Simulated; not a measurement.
# NbBiF: what a guessed cell relaxes into

Aim: relax a trial structure of NbBiF and see where it ends.

Program: an electronic-structure code. Level of theory: DFT PBE, scalar-relativistic, plane waves, PAW. These are calculated values, not measurements.

1 further run of the same task is left out (set aside as unsound or not needed).

**1. The starting structure**

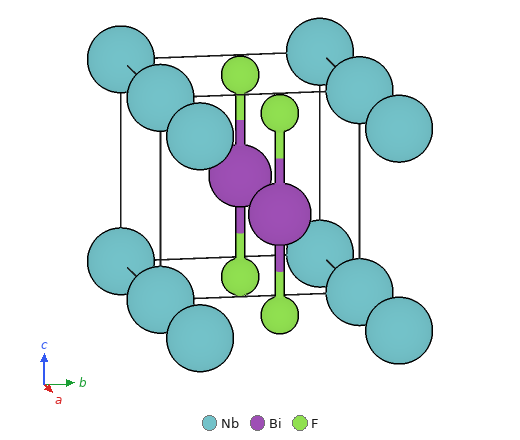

The starting structure, seen slightly off an axis (niobium teal, bismuth purple, fluorine green). 2×1×1 cells are drawn. Atoms on the faces are drawn again on the opposite ones.

Coordinates:

```cif
data_structure
_symmetry_space_group_name_H-M 'P4/mmm'
_symmetry_Int_Tables_number 123
_cell_length_a 3.8441
_cell_length_b 3.8441
_cell_length_c 3.8993
_cell_angle_alpha 90.000
_cell_angle_beta 90.000
_cell_angle_gamma 90.000
_cell_volume 57.62
loop_
_atom_site_label
_atom_site_type_symbol
_atom_site_symmetry_multiplicity
_atom_site_Wyckoff_symbol
_atom_site_fract_x
_atom_site_fract_y
_atom_site_fract_z
_atom_site_occupancy
Nb1 Nb 1 a 0.00000 0.00000 0.00000 1
Bi1 Bi 1 d 0.50000 0.50000 0.50000 1
F1 F 1 c 0.50000 0.50000 0.00000 1
```

A structure generator made this guess: species swapped into a database cell of YCoC (P4/mmm, No. 123), with Nb on the Y sites, Bi on the Co sites and F on the C sites. The dimensions are guesses.

**2. The guess as it stands, on a coarse mesh**

The input, input.yaml:

```yaml
crystal:
  lattice:
    - [3.84412635, 0.0, 0.0]
    - [0.0, 3.84412635, 0.0]
    - [0.0, 0.0, 3.8992691]
  atoms:
    - { symbol: Nb, position: [0.0, 0.0, 0.0] }
    - { symbol: Bi, position: [0.5, 0.5, 0.5] }
    - { symbol: F, position: [0.5, 0.5, 0.0] }
basis:
  ecutwfc: 420
kpoints:
  mp_grid: { grid: [4, 4, 4] }
hamiltonian:
  xc: pbe
scf:
  occupations: { method: gaussian, width: 0.1 }
  lower_state_search: "off"
output:
  forces: true
  stress: true
  eigenvalues: true
```

Command:

```sh
> dft run input.yaml --threads 1 --pin off --max-ram 2560MiB --backend cpu --events-out ev --progress --plain --runs-dir out
```

The log of the run (excerpt; [...] marks lines left out):

```text
Warning: RAYON_NUM_THREADS=1 ignored (pool sized by the plan → 1); use --threads N
[...]
Pseudopotentials: kind: paw
Pseudopotential: Nb, paw, valence charge 13, recommended cutoff 420 eV (normal), Nb.paw
Pseudopotential: Bi, paw, valence charge 15, recommended cutoff 420 eV (normal), Bi.paw
Pseudopotential: F, paw, valence charge 7, recommended cutoff 420 eV (normal), F.paw
Functional definition: PBE
[...]
Crystal: 3 atoms, lattice volume = 57.621 Å³
Basis set: ecut = 420 eV, 1141 PW (Γ), exchange–correlation on 54×54×54 points (8 copies of the dense FFT grid, shifted against one another)
Bands: 22, of which v1, the nominal top of the filled ones, is band 18 counted from 1 (17 counted from 0)
Symmetry: 16 space group operations
[...]
SCF iter   8: F=-17750.906686 eV  HF=-17750.906686 eV  |F-HF|=2.34e-9  |Δ(HF+E_count)|=   2.94e-8  Δρ=4.62e-6  dr2=7.45e-9  ethr=2.86e-10  ⟨swp⟩=5.7  Hψ=1635  notcnv=0
[...]
SCF converged after 8 iterations
Free energy (F): -17750.906686 eV
[...]
E sigma→0 (E₀):  -17750.899970 eV
Entropy (-TS):   -0.013433 eV (-4.478 meV/atom)
Fermi energy:    13.725821 eV
[...]
--- Forces (eV/Å), atoms counted from 1 ---
  atom   1  Nb     0.00000000    -0.00000000     0.00000000
  atom   2  Bi     0.00000000    -0.00000000    -0.00000000
  atom   3  F     -0.00000000    -0.00000000    -0.00000000
[...]
--- Stress (GPa, compression-positive) ---
       -4.647569       0.000000      -0.000000
        0.000000      -4.647569      -0.000000
       -0.000000      -0.000000      79.831865
  P = ⅓ Tr σ = 23.5122 GPa (235.122 kbar)
--- Band table (eV; the first three rows and the last of 18) ---
[... band rows left out ...]
[...]
```

Run time: 1.4 s. Hardware: 1 thread of Arm Neoverse V2, shared host; peak memory 0.31 GiB.

From the probe: pressure 23.5 GPa, largest force 0.00 eV/Å, gap on this mesh none (metal). A cheap, loose relaxation comes first.

[end of part 1 of 3]
